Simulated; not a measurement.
# Si$_{15}$N$_{16}$O$_{8}$: geometry relaxation (part 1 of 3)

Si$_{15}$N$_{16}$O$_{8}$ (defect cell, 39 atoms in the cell), computed with DFT PBE, scalar-relativistic, plane waves, PAW, spin-polarised.

The structure derives from an entry of the Crystallography Open Database. It belongs to a series of runs on one base structure; here: Si vacancy (site b), charge +0, atoms relaxed at the host's cell, started again with a moment of 2 μB. Figures and captions count atoms from 1; the log counts them from 0 in places.

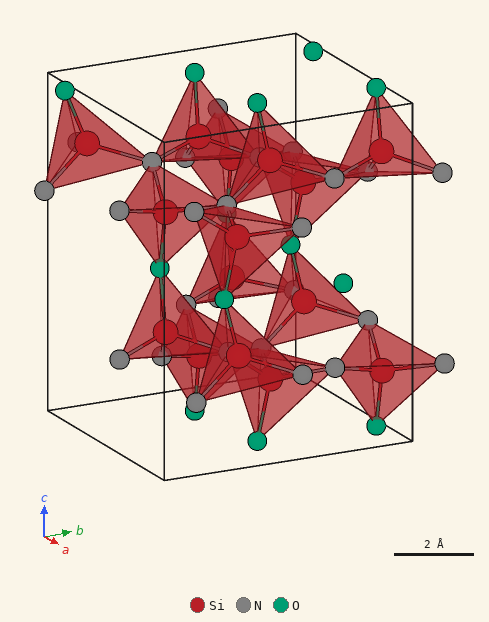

*The starting structure (polyhedral view of the cell of the calculation, seen slightly off an axis; polyhedra are completed across the faces of the cell).*

### The input
```yaml
crystal:
  lattice:
    - [0.0, 5.5482594259, 4.8966409927]
    - [0.0, -5.5482594259, 4.8966409927]
    - [8.9632349695, 0.0, 0.0]
  atoms:
    - { symbol: Si, position: [0.7098357661, 0.5636265021, 0.1757014336] }
    - { symbol: Si, position: [0.9634439835, 0.3105378947, 0.6769667407] }
    - { symbol: Si, position: [0.4663727464, 0.8106765627, 0.6780484375] }
    - { symbol: Si, position: [0.3115353122, 0.461276087, 0.8219641454] }
    - { symbol: Si, position: [0.8148988644, 0.9618903781, 0.8238126899] }
    - { symbol: Si, position: [0.059250083, 0.7152917039, 0.3232841002] }
    - { symbol: Si, position: [0.5618974881, 0.2110804136, 0.3238915117] }
    - { symbol: Si, position: [0.2130187504, 0.0588454197, 0.8276789526] }
    - { symbol: Si, position: [0.7135188563, 0.560360434, 0.8230631192] }
    - { symbol: Si, position: [0.9650250608, 0.3161134651, 0.3251298182] }
    - { symbol: Si, position: [0.4633949665, 0.8149616758, 0.3244202614] }
    - { symbol: Si, position: [0.3063293812, 0.4659561979, 0.1711827357] }
    - { symbol: Si, position: [0.8148843398, 0.9641520938, 0.1750208018] }
    - { symbol: Si, position: [0.0616661031, 0.7106416091, 0.6773434193] }
    - { symbol: Si, position: [0.5620133021, 0.2105747277, 0.6787814729] }
    - { symbol: "N", position: [0.3968142733, 0.2732960559, 0.2117683225], spin: 0.5 }
    - { symbol: "N", position: [0.8696674717, 0.7490599225, 0.2199251759] }
    - { symbol: "N", position: [0.1223544023, 0.4964788565, 0.7160049538] }
    - { symbol: "N", position: [0.6232329607, 0.9964481584, 0.7205010861] }
    - { symbol: "N", position: [0.9995852523, 0.120645748, 0.7802353] }
    - { symbol: "N", position: [0.4986444494, 0.6189577509, 0.7804570055] }
    - { symbol: "N", position: [0.7491004008, 0.3758730437, 0.2844748399] }
    - { symbol: "N", position: [0.2463041675, 0.8771723763, 0.3052797359], spin: 0.5 }
    - { symbol: "N", position: [0.3713383476, 0.2461280479, 0.783243622] }
    - { symbol: "N", position: [0.8714652743, 0.7461308459, 0.7805679459] }
    - { symbol: "N", position: [0.1197113174, 0.5014369598, 0.2795262812] }
    - { symbol: "N", position: [0.622538614, 0.9975983073, 0.2801503137] }
    - { symbol: "N", position: [0.9897932303, 0.1338192131, 0.2125151559], spin: 0.5 }
    - { symbol: "N", position: [0.4944718744, 0.6279868368, 0.2135650789] }
    - { symbol: "N", position: [0.7485233807, 0.3696638946, 0.7192121259] }
    - { symbol: "N", position: [0.2495114767, 0.8698422727, 0.7172329347] }
    - { symbol: O, position: [0.9698711826, 0.2556796482, 0.4998906354] }
    - { symbol: O, position: [0.4726067405, 0.7563866155, 0.5008643536] }
    - { symbol: O, position: [0.7194729161, 0.5066637113, 0.0001020658] }
    - { symbol: O, position: [0.2100898406, -0.029135629, -0.0064574604], spin: 0.5 }
    - { symbol: O, position: [0.508130714, 0.2132168364, 0.5014479151] }
    - { symbol: O, position: [0.0045764352, 0.7191143753, 0.5008829831] }
    - { symbol: O, position: [0.2492836257, 0.4751077084, -0.00403688] }
    - { symbol: O, position: [0.7568415836, 0.9678757126, -0.0006169687] }
  host:
    lattice:
      - [4.4816174847, -2.774129713, 0.0]
      - [4.4816174847, 2.774129713, 0.0]
      - [0.0, 0.0, 4.8966409927]
    atoms:
      - { symbol: Si, position: [0.0265563395, 0.3273913368, 0.2755526289] }
      - { symbol: Si, position: [0.9734436605, 0.6726086632, 0.7755526289] }
      - { symbol: Si, position: [0.6726086632, 0.9734436605, 0.2755526289] }
      - { symbol: Si, position: [0.3273913368, 0.0265563395, 0.7755526289] }
      - { symbol: "N", position: [0.0957423665, 0.3428419323, 0.6197857887] }
      - { symbol: "N", position: [0.9042576335, 0.6571580677, 0.1197857887] }
      - { symbol: "N", position: [0.6571580677, 0.9042576335, 0.6197857887] }
      - { symbol: "N", position: [0.3428419323, 0.0957423665, 0.1197857887] }
      - { symbol: O, position: [0.7901820859, 0.2098179141, 0.2253231646] }
      - { symbol: O, position: [0.2098179141, 0.7901820859, 0.7253231646] }
basis:
  ecutwfc: 420
  xc_grid: 2
kpoints:
  mp_grid: { grid: [2, 2, 2], shift: [0.5, 0.5, 0.5] }
hamiltonian:
  xc: pbe
scf:
  occupations: { method: gaussian, width: 0.01 }
output:
  forces: true
  stress: false
  eigenvalues: true
  populations: true
  charged_corrections:
    defect_position: [0.21298506, 0.06256757, 0.17697384]
    epsilon: [[5.695, 0.0, 0.0], [0.0, 6.4232, 0.0], [0.0, 0.0, 6.7848]]
  write_density: true
  write_potential: true
  elf: true
  volumetric_format: npy
magnetization:
  spin_polarized: true
relax:
  adjacent_minimum: "off"
  f_tol: 0.025
  max_steps: 45
```

Machine: 4 threads of Arm Neoverse V1, 24 GiB of memory available, shared host.

Launched with:
```bash
dft run input.yaml --threads 4 --pin off --max-ram 10240MiB --backend cpu --events-out ev --progress --plain --runs-dir out
```

### What the program printed
```
Engine: dft, aarch64-unknown-linux-gnu
Pseudopotentials: kind: paw
Pseudopotential: Si, paw, valence charge 4, recommended cutoff 420 eV (normal), Si.paw
Pseudopotential: N, paw, valence charge 5, recommended cutoff 420 eV (normal), N.paw
Pseudopotential: O, paw, valence charge 6, recommended cutoff 420 eV (normal), O.paw
Functional definition: PBE
  parameter kappa = 0.804
  parameter beta = 0.06672455060314922
  exchange = pbe_x(kappa = kappa, mu = beta*pi^2/3)
  correlation = pbe_c(beta = beta)
Crystal: 39 atoms, lattice volume = 487.023 Å³
Basis set: ecut = 420 eV, 9555 PW (Γ), exchange–correlation on 100×100×120 points (8 copies of the dense FFT grid, shifted against one another)
Bands: 134, of which v1, the nominal top of the filled ones, is band 94 counted from 1 (93 counted from 0)
Symmetry: 1 space group operations
Space group: P1 (ITA 1), of the structure as read, at distance tolerance 7.9e-5 Å
Magnetic group: BNS 1.1 (UNI 1), of the structure as read, at distance tolerance 7.9e-5 Å
k-points: 4 of 8 (time reversal used)
Non-local potential: Si, projectors of the file, l = 0: 2, l = 1: 2, l = 2: 2
Non-local potential: N, projectors of the file, l = 0: 2, l = 1: 2, l = 2: 1
Non-local potential: O, projectors of the file, l = 0: 2, l = 1: 2, l = 2: 1
PAW form: soft (Blöchl's): semilocal exchange-correlation on the pseudo side does not see the compensation charge
PAW one-centre angular grid: Si, 110 points (default); XC on 64 Gauss nodes
PAW one-centre angular grid: N, 110 points (default); XC on 64 Gauss nodes
PAW one-centre angular grid: O, 110 points (default); XC on 64 Gauss nodes
Initial density: superposition of atomic densities (chi_scale 0.1, normalization cell, long waves kept (reshape's long-wave potential 0.23 eV rms))
Starting moments: Σ|m| = 2 μB on 4 of 39 sites
Initial wavefunctions: pseudopotential atomic-orbital guess
Functional: x = pbe(κ = 0.804, μ = 0.2195149727645171), c = pbe(β = 0.06672455060314922)
SCF iter   1: F=—  HF=-20294.137211 eV  |F-HF|=—  |Δ(HF+E_count)|=         —  Δρ=9.14e-2 (↑9.12e-2 ↓9.14e-2)  dr2=2.21e2  dr2_m=5.13e-1  M=0.000 μB ∫|m|=0.393 μB  β_m=0.30  ethr=3.10e-3  ⟨swp⟩=6.0  Hψ=4846  notcnv=0  defer=109
preconditioner: auto → Resta (q_TF=auto, 2.328 Å⁻¹)  ε∞=3.3  [insulator: Δε(μ)=0.764 eV  Ē_g=15.372 eV  σ=0.010 eV  W_gap=1.00  n_scr=108 (ndim 8)  ℏωp=23.1 eV  f_vac=0.038  D(μ)=0.00/eV (n_scr^D=0)  ε∞_Penn≈3.3]
spin=Collinear: Resta preconditioning applied to the charge; magnetization (m = ρ↑ − ρ↓) channel mixes plain (no charge-response kernel on spin).
SCF iter   2: F=—  HF=-20267.340883 eV  |F-HF|=—  |Δ(HF+E_count)|=    2.68e1  Δρ=5.63e-2 (↑4.90e-2 ↓5.63e-2)  dr2=6.05e1  dr2_m=4.55e-1  M=2.000 μB ∫|m|=2.088 μB  β_m=0.30  ethr=3.10e-3  ⟨swp⟩=4.0  Hψ=2796  notcnv=0  defer=268
SCF iter   3: F=—  HF=-20256.713243 eV  |F-HF|=—  |Δ(HF+E_count)|=    1.06e1  Δρ=3.92e-2 (↑2.84e-2 ↓3.92e-2)  dr2=3.19e1  dr2_m=4.09e-1  M=2.000 μB ∫|m|=2.112 μB  β_m=0.30  ethr=3.10e-3  ⟨swp⟩=4.0  Hψ=2078  notcnv=0  defer=276
SCF iter   4: F=—  HF=-20255.156371 eV  |F-HF|=—  |Δ(HF+E_count)|=    1.56e0  Δρ=3.68e-2 (↑2.64e-2 ↓3.68e-2)  dr2=2.72e1  dr2_m=5.60e-1  M=2.000 μB ∫|m|=2.113 μB  β_m=0.30  ethr=3.10e-3  ⟨swp⟩=3.0  Hψ=2016  notcnv=0  defer=276
SCF iter   5: F=—  HF=-20254.239449 eV  |F-HF|=—  |Δ(HF+E_count)|=   9.17e-1  Δρ=4.22e-2 (↑3.16e-2 ↓4.22e-2)  dr2=4.03e1  dr2_m=4.72e-1  M=1.695 μB ∫|m|=1.885 μB  β_m=0.30  ethr=3.10e-3  ⟨swp⟩=3.1  Hψ=1450  notcnv=0  defer=276
SCF iter   6: F=—  HF=-20253.883173 eV  |F-HF|=—  |Δ(HF+E_count)|=   3.56e-1  Δρ=2.63e-2 (↑1.76e-2 ↓2.63e-2)  dr2=1.21e1  dr2_m=2.94e-1  M=2.058 μB ∫|m|=2.178 μB  β_m=0.30  ethr=3.10e-3  ⟨swp⟩=3.0  Hψ=2034  notcnv=0  defer=276
SCF iter   7: F=—  HF=-20253.861258 eV  |F-HF|=—  |Δ(HF+E_count)|=   2.19e-2  Δρ=2.48e-2 (↑1.33e-2 ↓2.48e-2)  dr2=9.51e0  dr2_m=4.10e-1  M=3.000 μB ∫|m|=3.055 μB  β_m=0.30  ethr=3.10e-3  ⟨swp⟩=1.8  Hψ=809  notcnv=0  defer=276
SCF iter   8: F=—  HF=-20252.707685 eV  |F-HF|=—  |Δ(HF+E_count)|=    1.15e0  Δρ=1.82e-2 (↑1.05e-2 ↓1.82e-2)  dr2=4.06e0  dr2_m=5.10e-1  M=3.993 μB ∫|m|=4.030 μB  β_m=0.30  ethr=3.10e-3  ⟨swp⟩=2.5  Hψ=1423  notcnv=0  defer=285
SCF iter   9: F=—  HF=-20252.719152 eV  |F-HF|=—  |Δ(HF+E_count)|=   1.15e-2  Δρ=1.37e-2 (↑8.98e-3 ↓1.37e-2)  dr2=2.86e0  dr2_m=2.68e-1  M=4.000 μB ∫|m|=4.045 μB  β_m=0.30  ethr=2.16e-3  ⟨swp⟩=1.9  Hψ=1036  notcnv=0  defer=272
SCF iter  10: F=—  HF=-20252.574723 eV  |F-HF|=—  |Δ(HF+E_count)|=   1.44e-1  Δρ=9.60e-3 (↑7.09e-3 ↓9.60e-3)  dr2=4.95e-1  dr2_m=2.39e-1  M=4.000 μB ∫|m|=4.067 μB  β_m=1.00  ethr=1.52e-3  ⟨swp⟩=1.8  Hψ=808  notcnv=0  defer=272
SCF iter  11: F=—  HF=-20252.714733 eV  |F-HF|=—  |Δ(HF+E_count)|=   1.40e-1  Δρ=6.24e-3 (↑2.99e-3 ↓6.24e-3)  dr2=2.01e-1  dr2_m=5.03e-2  M=4.000 μB ∫|m|=4.140 μB  β_m=1.00  ethr=2.63e-4  ⟨swp⟩=3.0  Hψ=1735  notcnv=0  defer=276
SCF iter  12: F=—  HF=-20252.733985 eV  |F-HF|=—  |Δ(HF+E_count)|=   1.93e-2  Δρ=3.24e-3 (↑2.09e-3 ↓3.24e-3)  dr2=7.76e-2  dr2_m=6.78e-3  M=4.000 μB ∫|m|=4.161 μB  β_m=0.30  ethr=1.07e-4  ⟨swp⟩=2.0  Hψ=1551  notcnv=0  defer=277
Mixer restart at iter 12: flushing history
spin-set hold released at iteration 12 (site moments contracting): the magnetisation degrees of freedom join the quasi-Newton model from the next iteration; the mixer history was flushed
SCF iter  13: F=—  HF=-20252.752799 eV  |F-HF|=—  |Δ(HF+E_count)|=   1.88e-2  Δρ=2.84e-3 (↑1.45e-3 ↓2.84e-3)  dr2=3.35e-2  dr2_m=7.66e-3  M=4.000 μB ∫|m|=4.165 μB  β_m=0.61  ethr=4.13e-5  ⟨swp⟩=2.2  Hψ=870  notcnv=0  defer=277
SCF iter  14: F=—  HF=-20252.780557 eV  |F-HF|=—  |Δ(HF+E_count)|=   2.78e-2  Δρ=1.17e-3 (↑1.02e-3 ↓1.17e-3)  dr2=2.26e-2  dr2_m=1.39e-3  M=4.000 μB ∫|m|=4.174 μB  β_m=0.61  ethr=1.78e-5  ⟨swp⟩=3.0  Hψ=1567  notcnv=0  defer=277
SCF iter  15: F=—  HF=-20252.782982 eV  |F-HF|=—  |Δ(HF+E_count)|=   2.42e-3  Δρ=1.15e-3 (↑3.54e-4 ↓1.15e-3)  dr2=1.17e-2  dr2_m=1.52e-3  M=4.000 μB ∫|m|=4.182 μB  β_m=0.52  ethr=1.20e-5  ⟨swp⟩=3.0  Hψ=1550  notcnv=0  defer=277
SCF iter  16: F=—  HF=-20252.782184 eV  |F-HF|=—  |Δ(HF+E_count)|=   7.97e-4  Δρ=2.58e-4 (↑2.55e-4 ↓2.58e-4)  dr2=6.38e-4  dr2_m=1.72e-4  M=4.000 μB ∫|m|=4.183 μB  β_m=0.63  ethr=6.21e-6  ⟨swp⟩=2.0  Hψ=1404  notcnv=0  defer=277
SCF iter  17: F=—  HF=-20252.782388 eV  |F-HF|=—  |Δ(HF+E_count)|=   2.03e-4  Δρ=1.99e-4 (↑7.57e-5 ↓1.99e-4)  dr2=4.01e-4  dr2_m=4.44e-5  M=4.000 μB ∫|m|=4.184 μB  β_m=0.54  ethr=3.39e-7  ⟨swp⟩=2.0  Hψ=1507  notcnv=0  defer=277
SCF iter  18: F=—  HF=-20252.782383 eV  |F-HF|=—  |Δ(HF+E_count)|=   4.20e-6  Δρ=1.08e-4 (↑3.14e-5 ↓1.08e-4)  dr2=8.89e-5  dr2_m=1.12e-5  M=4.000 μB ∫|m|=4.184 μB  β_m=0.51  ethr=2.13e-7  ⟨swp⟩=2.0  Hψ=1403  notcnv=0  defer=277
SCF iter  19: F=—  HF=-20252.782384 eV  |F-HF|=—  |Δ(HF+E_count)|=   3.81e-7  Δρ=4.25e-5 (↑1.70e-5 ↓4.25e-5)  dr2=1.26e-5  dr2_m=2.22e-6  M=4.000 μB ∫|m|=4.184 μB  β_m=0.67  ethr=8.31e-9  ⟨swp⟩=22.2  Hψ=11649  notcnv=0
SCF iter  20: F=-20252.782389 eV  HF=-20252.782391 eV  |F-HF|=1.76e-6  |Δ(HF+E_count)|=   7.01e-6  Δρ=2.12e-5 (↑9.01e-6 ↓2.12e-5)  dr2=3.90e-6  dr2_m=4.58e-7  M=4.000 μB ∫|m|=4.184 μB  ethr=6.69e-9  ⟨swp⟩=12.6  Hψ=8510  notcnv=0
SCF 1 converged in 20 iterations: F = -20252.782389 eV  dr2 = 3.90e-6
  greatest PAW one-centre occupation: 0.881 electrons in one spin orbital (limit 2), on the O atom at site 34 (counted from 0), in its partial waves of l = 0
relax step   1: F+E_penalty+E_count = -20252.78238897 eV  Δ(F+E_penalty+E_count) = +0.000e0 eV  max|allowed force component| = 2.118e-2 eV/Å  Δτ_max = 0.0000 Å  (20 SCF iters, dr2 threshold 1.56e-5 eV, accepted)
Initial density: handed on by an earlier stage of this run
Starting moments: Σ|m| = 2 μB on 4 of 39 sites; this step starts from the density that it was given
Initial wavefunctions: those handed on with the density
iter 1 solved again at ethr=2.07e-9 eV; its pass at ethr=3.10e-3 eV (dr2=3.90e-6 eV) is discarded
SCF iter   1: F=—  HF=-20252.782391 eV  |F-HF|=—  |Δ(HF+E_count)|=         —  Δρ=2.12e-5 (↑9.01e-6 ↓2.12e-5)  dr2=3.90e-6  dr2_m=4.58e-7  M=4.000 μB ∫|m|=4.184 μB  β_m=0.30  ethr=2.07e-9  ⟨swp⟩=1.0  Hψ=2544  notcnv=0
preconditioner: auto → Resta (q_TF=auto, 2.328 Å⁻¹)  ε∞=3.5  [insulator: Δε(μ)=0.336 eV  Ē_g=14.576 eV  σ=0.010 eV  W_gap=1.00  n_scr=108 (ndim 8)  ℏωp=23.1 eV  f_vac=0.101  D(μ)=0.00/eV (n_scr^D=0)  ε∞_Penn≈3.5]
spin=Collinear: Resta preconditioning applied to the charge; magnetization (m = ρ↑ − ρ↓) channel mixes plain (no charge-response kernel on spin).
SCF iter   2: F=—  HF=-20252.782391 eV  |F-HF|=—  |Δ(HF+E_count)|=   1.02e-7  Δρ=1.01e-5 (↑5.61e-6 ↓1.01e-5)  dr2=6.61e-7  dr2_m=1.55e-7  M=4.000 μB ∫|m|=4.184 μB  β_m=0.35  ethr=2.07e-9  ⟨swp⟩=2.2  Hψ=1370  notcnv=0
SCF iter   3: F=—  HF=-20252.782391 eV  |F-HF|=—  |Δ(HF+E_count)|=   2.85e-7  Δρ=8.80e-6 (↑3.51e-6 ↓8.80e-6)  dr2=4.20e-7  dr2_m=1.22e-7  M=4.000 μB ∫|m|=4.184 μB  β_m=0.63  ethr=3.51e-10  ⟨swp⟩=2.5  Hψ=1300  notcnv=0
SCF iter   4: F=—  HF=-20252.782391 eV  |F-HF|=—  |Δ(HF+E_count)|=   3.85e-7  Δρ=5.74e-6 (↑2.48e-6 ↓5.74e-6)  dr2=2.72e-7  dr2_m=3.69e-8  M=4.000 μB ∫|m|=4.184 μB  β_m=0.68  ethr=2.23e-10  ⟨swp⟩=2.0  Hψ=1433  notcnv=0
SCF iter   5: F=-20252.782391 eV  HF=-20252.782391 eV  |F-HF|=2.65e-8  |Δ(HF+E_count)|=   1.30e-7  Δρ=2.13e-6 (↑8.02e-7 ↓2.13e-6)  dr2=3.89e-8  dr2_m=4.64e-9  M=4.000 μB ∫|m|=4.184 μB  ethr=5.32e-11  ⟨swp⟩=8.2  Hψ=6932  notcnv=0
SCF 2 converged in 5 iterations: F = -20252.782391 eV  dr2 = 3.89e-8
relax step   2: F+E_penalty+E_count = -20252.78239141 eV  Δ(F+E_penalty+E_count) = -2.433e-6 eV  max|allowed force component| = 2.250e-2 eV/Å  Δτ_max = 0.0000 Å  (5 SCF iters, accepted)
```

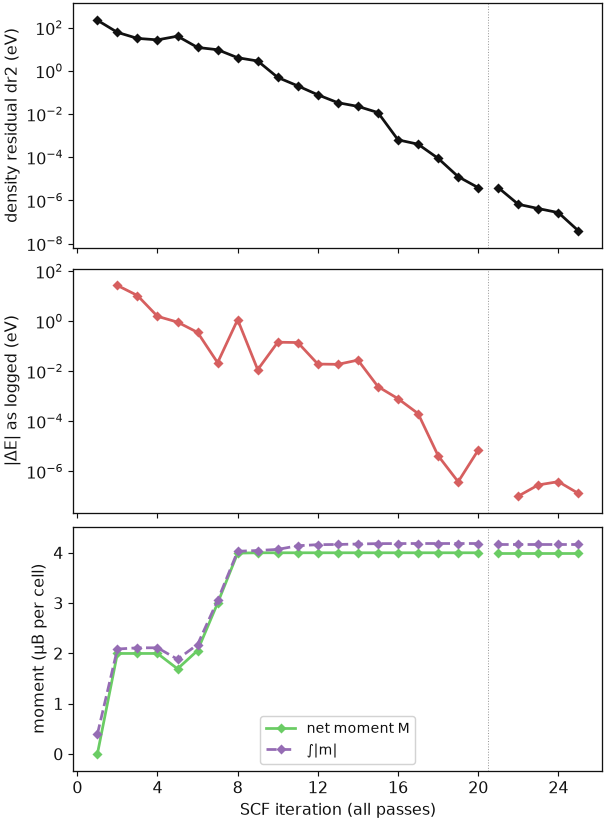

*Convergence of the self-consistent field: density residual dr2, size of the energy change and magnetic moment against the SCF iteration. The dotted lines part the SCF passes of the relaxation: geometry steps, rejected trials and re-solves on a re-selected basis.*

The passes take 20 and 5 iterations. The net moment goes from 0.0 to 4.0 μB per cell.

The PBE relaxation behind this (39 atoms in its input) took 84 s of wall time on 4 threads of Arm Neoverse V1. The machine was shared, and the program was a development build.
